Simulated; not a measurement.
# Ti9Se2 (Pbam): relaxation for a chemical potential

Wanted: Ti9Se2 (Pbam) at rest, in the settings of the defect cells.

Main program and level: unnamed code; plane-wave PAW DFT, PBEsol; relaxation of a reference phase for chemical potentials; PAW set soft_1.

## 1. Starting point

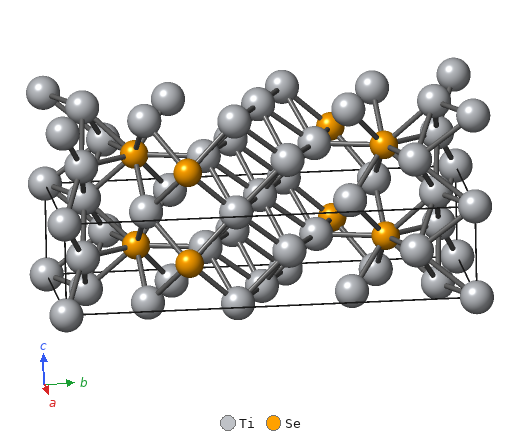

The cell as given, slightly off an axis (titanium light grey, selenium orange). 1×1×2 cells are drawn. Some periodic images of atoms are drawn too.

## 2. Reference phase

Cell and atoms are relaxed together, until forces and stress fall under their thresholds.

Input file pbesol/input.yaml:

```yaml
crystal:
  lattice:
    - [6.8006038, 0.0, 0.0]
    - [0.0, 15.4046187, 0.0]
    - [0.0, 0.0, 3.4798452]
  atoms:
    - { symbol: Ti, position: [0.71948789, 0.70911584, 0.0] }
    - { symbol: Ti, position: [0.40361409, 0.63935954, 0.5] }
    - { symbol: Ti, position: [0.60956173, 0.92334567, 0.0] }
    - { symbol: Ti, position: [0.78051211, 0.20911584, 0.0] }
    - { symbol: Ti, position: [0.27752201, 0.94393907, 0.5] }
    - { symbol: Ti, position: [0.72247799, 0.05606093, 0.5] }
    - { symbol: Ti, position: [0.10956173, 0.57665433, 0.0] }
    - { symbol: Ti, position: [0.89043827, 0.42334567, 0.0] }
    - { symbol: Ti, position: [0.22247799, 0.44393907, 0.5] }
    - { symbol: Ti, position: [0.39043827, 0.07665433, 0.0] }
    - { symbol: Ti, position: [0.59638591, 0.36064046, 0.5] }
    - { symbol: Ti, position: [0.21948789, 0.79088416, 0.0] }
    - { symbol: Ti, position: [0.90361409, 0.86064046, 0.5] }
    - { symbol: Ti, position: [0.0, 0.0, 0.0] }
    - { symbol: Ti, position: [0.28051211, 0.29088416, 0.0] }
    - { symbol: Ti, position: [0.09638591, 0.13935954, 0.5] }
    - { symbol: Ti, position: [0.77752201, 0.55606093, 0.5] }
    - { symbol: Ti, position: [0.5, 0.5, 0.0] }
    - { symbol: Se, position: [0.51806817, 0.80324622, 0.5] }
    - { symbol: Se, position: [0.48193183, 0.19675378, 0.5] }
    - { symbol: Se, position: [0.01806817, 0.69675378, 0.5] }
    - { symbol: Se, position: [0.98193183, 0.30324622, 0.5] }
basis:
  ecutwfc: 420
  xc_grid: 2
hamiltonian:
  xc: pbesol
  pseudopotentials: { kind: paw, paw: { folder: soft_1 }, xc_functional: pbe }
kpoints:
  mp_grid: { grid: [6, 3, 11] }
scf:
  occupations: { method: fermi_dirac, width: 0.05 }
  max_iter: 150
output:
  forces: true
  stress: true
relax:
  f_tol: 0.01
  max_steps: 60
  cell: {}
checkpoint:
  write: "../pbesol.run"
  compress: false
  write_wavefunctions: false
  write_every: 100000
```

Started as:

```bash
$ dft run input.yaml --threads 4 --pin off --max-ram 6594MiB --backend cpu --events-out ev --progress --plain --runs-dir out
```

Numbers of over 12 decimals in the logs are rounded to 6 here.

The log of the run:

```text
[... repeated set-up lines and file paths are left out, and long positions are rounded to six places ...]
Engine: dft, aarch64-unknown-linux-gnu
Pseudopotentials: kind: paw
Pseudopotential: Ti, paw, valence charge 12, recommended cutoff 420 eV (normal), soft_1/Ti.paw
Pseudopotential: Se, paw, valence charge 16, recommended cutoff 420 eV (normal), soft_1/Se.paw
Functional definition: PBEsol
  exchange = pbesol_x
  correlation = pbesol_c
Crystal: 22 atoms, lattice volume = 364.551 Å³
Basis set: ecut = 420 eV, 7115 PW (Γ), exchange–correlation on 96×216×48 points (8 copies of the dense FFT grid, shifted against one another)
Bands: 168, of which v1, the nominal top of the filled ones, is band 140 counted from 1 (139 counted from 0)
Symmetry: 8 space group operations
Space group: Pbam (ITA 55), of the structure as read, at distance tolerance 7.1e-5 Å
k-points: 48 of 198
Non-local potential: Ti, projectors of the file, l = 0: 3, l = 1: 2, l = 2: 3, l = 3: 1
Non-local potential: Se, projectors of the file, l = 0: 2, l = 1: 2, l = 2: 3, l = 3: 1
PAW form: soft (Blöchl's): semilocal exchange-correlation on the pseudo side does not see the compensation charge
PAW frozen core: Ti, regenerated for the run's functional, and the local potential with it (the file was generated under x = pbe(κ = 0.804, μ = 0.219515), c = pbe(β = 0.066725))
PAW frozen core: Se, regenerated for the run's functional, and the local potential with it (the file was generated under x = pbe(κ = 0.804, μ = 0.219515), c = pbe(β = 0.066725))
PAW one-centre angular grid: Ti, 590 points (default); XC on 64 Gauss nodes
PAW one-centre angular grid: Se, 590 points (default); XC on 64 Gauss nodes
Initial density: superposition of atomic densities (chi_scale 0.1, normalization cell, long waves kept (reshape's long-wave potential 0.51 eV rms))
Initial wavefunctions: pseudopotential atomic-orbital guess
Functional: x = pbesol(κ = 0.804, μ = 0.123457), c = pbesol(β = 0.046)
SCF iter   1: F=—  HF=-66315.706268 eV  |F-HF|=—  |Δ(HF+E_count)|=         —  Δρ=2.11e-1  dr2=1.06e3  ethr=3.10e-3  ⟨swp⟩=7.2  Hψ=30190  notcnv=0  defer=3
preconditioner: auto → Kerker (q_TF=auto, 2.611 Å⁻¹)  [metal: Δε(μ)=0.004 eV  Ē_g=3.889 eV  σ=0.050 eV  W_gap=0.02  n_scr=110 (ndim 8)  ℏωp=19.1 eV  f_vac=0.000  D(μ)=23.88/eV (n_scr^D=248)]
SCF iter   2: F=—  HF=-66269.419119 eV  |F-HF|=—  |Δ(HF+E_count)|=    4.63e1  Δρ=1.10e-1  dr2=3.42e2  ethr=3.10e-3  ⟨swp⟩=5.4  Hψ=19363  notcnv=0  defer=213
SCF iter   3: F=—  HF=-66243.952456 eV  |F-HF|=—  |Δ(HF+E_count)|=    2.55e1  Δρ=8.25e-2  dr2=4.65e1  ethr=3.10e-3  ⟨swp⟩=12.5  Hψ=38697  notcnv=0  defer=244
SCF iter   4: F=—  HF=-66239.534432 eV  |F-HF|=—  |Δ(HF+E_count)|=    4.42e0  Δρ=2.68e-2  dr2=6.59e0  ethr=3.10e-3  ⟨swp⟩=10.8  Hψ=29475  notcnv=0  defer=153
SCF iter   5: F=—  HF=-66238.513408 eV  |F-HF|=—  |Δ(HF+E_count)|=    1.02e0  Δρ=1.84e-2  dr2=3.94e0  ethr=2.35e-3  ⟨swp⟩=4.3  Hψ=17355  notcnv=0  defer=255
SCF iter   6: F=—  HF=-66238.231427 eV  |F-HF|=—  |Δ(HF+E_count)|=   2.82e-1  Δρ=5.33e-3  dr2=3.07e-1  ethr=1.41e-3  ⟨swp⟩=5.3  Hψ=10643  notcnv=0  defer=252
SCF iter   7: F=—  HF=-66238.205344 eV  |F-HF|=—  |Δ(HF+E_count)|=   2.61e-2  Δρ=1.14e-3  dr2=6.53e-3  ethr=1.10e-4  ⟨swp⟩=5.9  Hψ=17472  notcnv=0  defer=214
SCF iter   8: F=—  HF=-66238.203991 eV  |F-HF|=—  |Δ(HF+E_count)|=   1.35e-3  Δρ=8.14e-4  dr2=4.97e-3  ethr=2.33e-6  ⟨swp⟩=3.4  Hψ=16121  notcnv=0  defer=190
SCF iter   9: F=—  HF=-66238.203510 eV  |F-HF|=—  |Δ(HF+E_count)|=   4.81e-4  Δρ=2.13e-4  dr2=3.06e-4  ethr=1.78e-6  ⟨swp⟩=2.2  Hψ=9186  notcnv=0  defer=181
SCF iter  10: F=—  HF=-66238.203465 eV  |F-HF|=—  |Δ(HF+E_count)|=   4.53e-5  Δρ=4.36e-5  dr2=1.04e-5  ethr=1.09e-7  ⟨swp⟩=2.1  Hψ=9668  notcnv=0  defer=177
SCF iter  11: F=—  HF=-66238.203821 eV  |F-HF|=—  |Δ(HF+E_count)|=   3.56e-4  Δρ=1.25e-5  dr2=9.48e-7  ethr=3.72e-9  ⟨swp⟩=2.2  Hψ=13443  notcnv=0  defer=177
SCF iter  12: F=-66238.203821 eV  HF=-66238.203821 eV  |F-HF|=4.35e-8  |Δ(HF+E_count)|=   2.30e-7  Δρ=3.27e-6  dr2=5.58e-8  ethr=3.57e-11  ⟨swp⟩=3.2  Hψ=31696  notcnv=0
SCF 1 converged in 12 iterations: F = -66238.203821 eV  dr2 = 5.58e-8
  greatest PAW one-centre occupation: 1.000 electrons in one spin orbital (limit 2), on the Se atom at site 19 (counted from 0), in its partial waves of l = 2
relax step   1: F+E_penalty+E_count = -66238.20382078 eV  Δ(F+E_penalty+E_count) = +0.000e0 eV  max|allowed force component| = 1.046e-1 eV/Å  Δτ_max = 0.0000 Å  P = -4.108 GPa  Ω = 364.551 Å³  (12 SCF iters, dr2 threshold 1.00e-7 eV, accepted)
[... the SCF cycles and remarks between the steps are left out from here to the last step ...]
relax step   2: F+E_penalty+E_count = -66238.25756325 eV  Δ(F+E_penalty+E_count) = -5.374e-2 eV  max|allowed force component| = 1.285e-1 eV/Å  Δτ_max = 0.0292 Å  P = +3.945 GPa  Ω = 342.475 Å³  energy of the carried Pulay correction = +4.799e-3 eV  (7 SCF iters, dr2 threshold 2.20e-6 eV, accepted)
relax step   3: F+E_penalty+E_count = -66238.38467408 eV  Δ(F+E_penalty+E_count) = -1.271e-1 eV  max|allowed force component| = 3.551e-2 eV/Å  Δτ_max = 0.0177 Å  P = -0.164 GPa  Ω = 352.788 Å³  energy of the carried Pulay correction = +2.520e-3 eV  (7 SCF iters, dr2 threshold 2.20e-6 eV, accepted)
relax step   4: F+E_penalty+E_count = -66238.38595382 eV  Δ(F+E_penalty+E_count) = -1.280e-3 eV  max|allowed force component| = 1.593e-2 eV/Å  Δτ_max = 0.0031 Å  P = -0.019 GPa  Ω = 352.361 Å³  energy of the carried Pulay correction = +2.613e-3 eV  (6 SCF iters, dr2 threshold 1.49e-7 eV, accepted)
relax step   5: F+E_penalty+E_count = -66238.38610912 eV  Δ(F+E_penalty+E_count) = -1.553e-4 eV  max|allowed force component| = 2.677e-3 eV/Å  Δτ_max = 0.0023 Å  P = +0.005 GPa  Ω = 352.287 Å³  energy of the carried Pulay correction = +2.629e-3 eV  (7 SCF iters, dr2 threshold 1.59e-8 eV, accepted)
Basis set: ecut = 420 eV, 6883 PW (Γ), exchange–correlation on 90×216×48 points (8 copies of the dense FFT grid, shifted against one another)
Initial wavefunctions: pseudopotential atomic-orbital guess (no wavefunctions were taken with the density)
iter 1 solved again at ethr=7.22e-7 eV; its pass at ethr=3.10e-3 eV (dr2=2.02e-3 eV) is discarded
SCF iter   1: F=—  HF=-66238.383027 eV  |F-HF|=—  |Δ(HF+E_count)|=         —  Δρ=2.94e-5  dr2=4.22e-7  ethr=7.22e-7  ⟨swp⟩=3.1  Hψ=47990  notcnv=0
eigensolver tolerance schedule: the retry pair's looser diagonalisation over-reported the residual by 4794.46 of it (diagonalisation noise at an unbounded share of the residual, at the tolerance the schedule requests for it); [...]
SCF iter   2: F=—  HF=-66238.383089 eV  |F-HF|=—  |Δ(HF+E_count)|=   6.22e-5  Δρ=1.71e-5  dr2=2.60e-7  ethr=1.51e-10  ⟨swp⟩=3.0  Hψ=18799  notcnv=0
SCF iter   3: F=—  HF=-66238.383089 eV  |F-HF|=—  |Δ(HF+E_count)|=   1.56e-7  Δρ=2.88e-6  dr2=1.31e-8  ethr=9.30e-11  ⟨swp⟩=2.0  Hψ=9647  notcnv=0
SCF iter   4: F=—  HF=-66238.383089 eV  |F-HF|=—  |Δ(HF+E_count)|=   2.60e-9  Δρ=6.00e-7  dr2=7.82e-10  ethr=4.66e-12  ⟨swp⟩=2.0  Hψ=13943  notcnv=0
SCF iter   5: F=—  HF=-66238.383089 eV  |F-HF|=—  |Δ(HF+E_count)|=  4.37e-11  Δρ=2.73e-7  dr2=3.16e-10  ethr=1.00e-12  ⟨swp⟩=2.0  Hψ=9024  notcnv=0
SCF iter   6: F=-66238.383089 eV  HF=-66238.383089 eV  |F-HF|=0.00e0  |Δ(HF+E_count)|=  1.16e-10  Δρ=5.81e-8  dr2=1.11e-11  ethr=1.00e-12  ⟨swp⟩=4.0  Hψ=26979  notcnv=0
SCF 6 converged in 6 iterations: F = -66238.383089 eV  dr2 = 1.11e-11
relax step   6: F+E_penalty+E_count = -66238.38308907 eV  Δ(F+E_penalty+E_count) = +3.020e-3 eV  max|allowed force component| = 2.715e-3 eV/Å  Δτ_max = 0.0000 Å  P = +0.015 GPa  Ω = 352.287 Å³  stress off target by 2.48e-2 GPa  SCF on the basis re-selected at this cell (its energy is not comparable with the rows above)  (6 SCF iters)
basis re-selected at this cell: Δ(F+E_penalty+E_count) = +3.020e-3 eV, ΔP = +0.010 GPa vs the last step (what re-selecting the basis moved, of the pressure what is left beyond the Pulay correction that the steps carried, after the strain that the cell walked [...]
SCF converged after 6 iterations
Free energy (F): -66238.383089 eV
Harris-Foulkes:  -66238.383089 eV  (|F-HF|=0.00e0)
Internal energy: -66238.191354 eV  (E = F + TS)
E sigma→0 (E₀):  -66238.287221 eV
Entropy (-TS):   -0.191735 eV (-8.715 meV/atom)
Fermi energy:    14.652678 eV
--- Per-component energies (eV) ---
  E_band       = -3766.629071
  E_kinetic    = 5536.710135
  E_local      = -24231.465512  (includes V_loc(G=0)·N_el)
  E_nonlocal   = -286.019823
  E_hartree    = 11047.630055
  E_xc         = -2428.062987
  E_vxc        = -2991.919382  (∫ρ·V_xc dr)
  E_paw        = -26662.414051  (= ΣΔE_a)
  E_vpaw       = -3889.191794  (= ΣTr[D̂ρ^β])
  E_aug_tail   = -0.002955  (compensation charges beyond the density's cutoff)
  E_ewald      = -29221.108944
  E_core_change = 6.542728  (= ΣΔE_core)
  E_smearing   = -0.191735  (= −TS)
  E_closure    = -0.000000  (closes the sum)
  Σ components = -66238.383089   (vs F -66238.383089, Δ=0.00e0)
--- Forces (eV/Å), atoms counted from 1 ---
  atom   1  Ti    -0.00035622    -0.00055870     0.00000000
  atom   2  Ti     0.00181736    -0.00000831     0.00000000
  atom   3  Ti     0.00103041     0.00269192     0.00000000
  atom   4  Ti     0.00035622    -0.00055870    -0.00000000
  atom   5  Ti    -0.00271478     0.00011798     0.00000000
  atom   6  Ti     0.00271478    -0.00011798    -0.00000000
  atom   7  Ti     0.00103041    -0.00269192     0.00000000
  atom   8  Ti    -0.00103041     0.00269192    -0.00000000
  atom   9  Ti     0.00271478     0.00011798    -0.00000000
  atom  10  Ti    -0.00103041    -0.00269192    -0.00000000
  atom  11  Ti    -0.00181736     0.00000831    -0.00000000
  atom  12  Ti    -0.00035622     0.00055870     0.00000000
  atom  13  Ti     0.00181736     0.00000831     0.00000000
  atom  14  Ti    -0.00000000     0.00000000     0.00000000
  atom  15  Ti     0.00035622     0.00055870     0.00000000
  atom  16  Ti    -0.00181736    -0.00000831    -0.00000000
  atom  17  Ti    -0.00271478    -0.00011798     0.00000000
  atom  18  Ti     0.00000000     0.00000000     0.00000000
  atom  19  Se     0.00066219    -0.00257788     0.00000000
  atom  20  Se    -0.00066219     0.00257788    -0.00000000
  atom  21  Se     0.00066219     0.00257788     0.00000000
  atom  22  Se    -0.00066219    -0.00257788    -0.00000000
  max |Σ_I F_I| component: 4.34e-19 eV/Å
--- Stress (GPa, compression-positive) ---
        0.020414      -0.000000       0.000000
       -0.000000       0.024810      -0.000000
        0.000000      -0.000000      -0.000739
  P = ⅓ Tr σ = 0.0148 GPa (0.148 kbar)
--- Relaxed structure (5 steps of the walk, 5 accepted, 1 SCFs on fresh bases) ---
  F+E_penalty+E_count = -66238.38308907 eV   max|allowed force component| = 2.715e-3 eV/Å   (the final SCF, on the basis selected at the relaxed cell)
  cell:  # Å, volume = 352.2869 Å³
    - [6.719191, 0, 0]
    - [0, 15.323656, 0]
    - [0, 0, 3.421504]
  atoms:
    - { symbol: Ti, position: [0.722428, 0.710756, 0.0] }
    - { symbol: Ti, position: [0.403356, 0.640329, 0.5] }
    - { symbol: Ti, position: [0.610415, 0.923022, 0] }
    - { symbol: Ti, position: [0.777572, 0.210756, 0] }
    - { symbol: Ti, position: [0.279195, 0.942803, 0.5] }
    - { symbol: Ti, position: [0.720805, 0.057197, 0.5] }
    - { symbol: Ti, position: [0.110415, 0.576978, 0] }
    - { symbol: Ti, position: [0.889585, 0.423022, 0] }
    - { symbol: Ti, position: [0.220805, 0.442803, 0.5] }
    - { symbol: Ti, position: [0.389585, 0.076978, 0.0] }
    - { symbol: Ti, position: [0.596644, 0.359671, 0.5] }
    - { symbol: Ti, position: [0.222428, 0.789244, 0.0] }
    - { symbol: Ti, position: [0.903356, 0.859671, 0.5] }
    - { symbol: Ti, position: [0, 0, 0.0] }
    - { symbol: Ti, position: [0.277572, 0.289244, 0] }
    - { symbol: Ti, position: [0.096644, 0.140329, 0.5] }
    - { symbol: Ti, position: [0.779195, 0.557197, 0.5] }
    - { symbol: Ti, position: [0.500000, 0.500000, 0] }
    - { symbol: Se, position: [0.519457, 0.803319, 0.5] }
    - { symbol: Se, position: [0.480543, 0.196681, 0.5] }
    - { symbol: Se, position: [0.019457, 0.696681, 0.5] }
    - { symbol: Se, position: [0.980543, 0.303319, 0.5] }
```

Run time: 8.5 min. Hardware: 4 threads of Arm Neoverse V1, shared host; peak memory 3 GiB.

Relaxation path:

| step | energy less that of the first step (eV) | largest force component (eV/Å) | pressure (GPa) | volume (Å³) |
| --- | --- | --- | --- | --- |
| 1 | 0.0000 | 0.1046 | -4.11 | 364.55 |
| 2 | -0.0537 | 0.1285 | 3.94 | 342.48 |
| 3 | -0.1809 | 0.0355 | -0.16 | 352.79 |
| 4 | -0.1821 | 0.0159 | -0.02 | 352.36 |
| 5 | -0.1823 | 0.0027 | 0.00 | 352.29 |
| 6* | -0.1793 | 0.0027 | 0.01 | 352.29 |

Relaxation steps marked * repeat the geometry before them on a plane-wave basis chosen anew for their cell, so energy and pressure can jump there.

The run keeps the 8 symmetry operations that it works with, so distortions that break them were not tested.

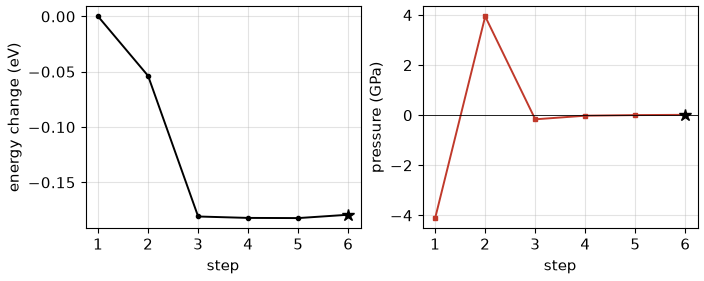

Energy and pressure along the relaxation. Stars mark steps on a basis chosen anew.

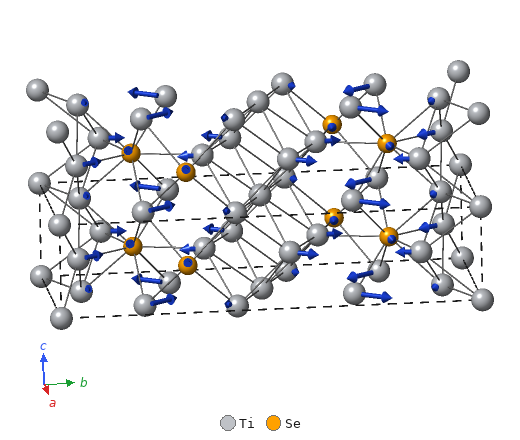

Displacements in the relaxation, exaggerated, measured against the changing cell; the longest in the cell stands for 0.03 Å. 1×1×2 cells are drawn. Some periodic images of atoms are drawn too.

| conventional cell, symmetrised | before | after | change |
| --- | --- | --- | --- |
| a (Å) | 6.801 | 6.719 | -1.2 % |
| b (Å) | 15.405 | 15.324 | -0.5 % |
| c (Å) | 3.480 | 3.422 | -1.7 % |
| volume (Å³/atom) | 16.57 | 16.01 | -3.4 % |

The atoms that moved most (Å, as changes of fractional coordinates times the final cell):

| atom | dx | dy | dz | length |
| --- | --- | --- | --- | --- |
| Ti1 | 0.020 | 0.025 | 0.000 | 0.032 |
| Ti15 | -0.020 | -0.025 | 0.000 | 0.032 |
| Ti4 | -0.020 | 0.025 | 0.000 | 0.032 |
| Ti12 | 0.020 | -0.025 | 0.000 | 0.032 |
| Ti17 | 0.011 | 0.017 | 0.000 | 0.021 |
| Ti6 | -0.011 | 0.017 | 0.000 | 0.021 |
| Ti9 | -0.011 | -0.017 | 0.000 | 0.021 |
| Ti5 | 0.011 | -0.017 | 0.000 | 0.021 |

Final coordinates:

```xyz
22
Lattice="6.7192 0.0000 0.0000 0.0000 15.3237 0.0000 0.0000 0.0000 3.4215" Properties=species:S:1:pos:R:3 pbc="T T T"
Ti    4.8541   10.8914    0.0000
Ti    2.7102    9.8122    1.7108
Ti    4.1015   14.1441    0.0000
Ti    5.2247    3.2296    0.0000
Ti    1.8760   14.4472    1.7108
Ti    4.8432    0.8765    1.7108
Ti    0.7419    8.8414    0.0000
Ti    5.9773    6.4822    0.0000
Ti    1.4836    6.7854    1.7108
Ti    2.6177    1.1796    0.0000
Ti    4.0090    5.5115    1.7108
Ti    1.4945   12.0941    0.0000
Ti    6.0698   13.1733    1.7108
Ti    0.0000    0.0000    0.0000
Ti    1.8651    4.4323    0.0000
Ti    0.6494    2.1504    1.7108
Ti    5.2356    8.5383    1.7108
Ti    3.3596    7.6618    0.0000
Se    3.4903   12.3098    1.7108
Se    3.2289    3.0139    1.7108
Se    0.1307   10.6757    1.7108
Se    6.5885    4.6480    1.7108
```

Numbers from this step:

| Property | Result |
| --- | --- |
| energy per atom on the program's zero | -3010.8312 eV |

The relaxation ends with a largest force component of 0.0027 eV/Å and a pressure of 0.01 GPa.

## 3. Outcome

| Item | Value |
| --- | --- |
| formation energy from Ti (hcp) and Se (trigonal (grey) selenium) | -0.510 eV/atom |
| volume per atom, start and end | 16.57 and 16.01 Å³ |
| cell vectors at the end, lengths | 6.719, 15.324, 3.422 Å |

In words: The cell shrank by 3.4 % in volume. First to last step the energy falls by 0.179 eV, across changes of basis; the largest move, 0.032 Å, is that of Ti1 and 3 other atoms alike. The energy per atom is on the program's own zero and has a meaning only in differences between runs alike.

[Logs are printed without paths, hosts, clocks, repeated set-up lines and the standing remarks that a program may print on its own settings, such as how far it seeks lower states.]

[Elemental Th, Pa, Ac and Ra were run at their measured lattice, without relaxation.]

[Hosts, paths, dates, database ids (printed as entryN), source tags and the programs' standing remarks are cut or masked in the printed files.]
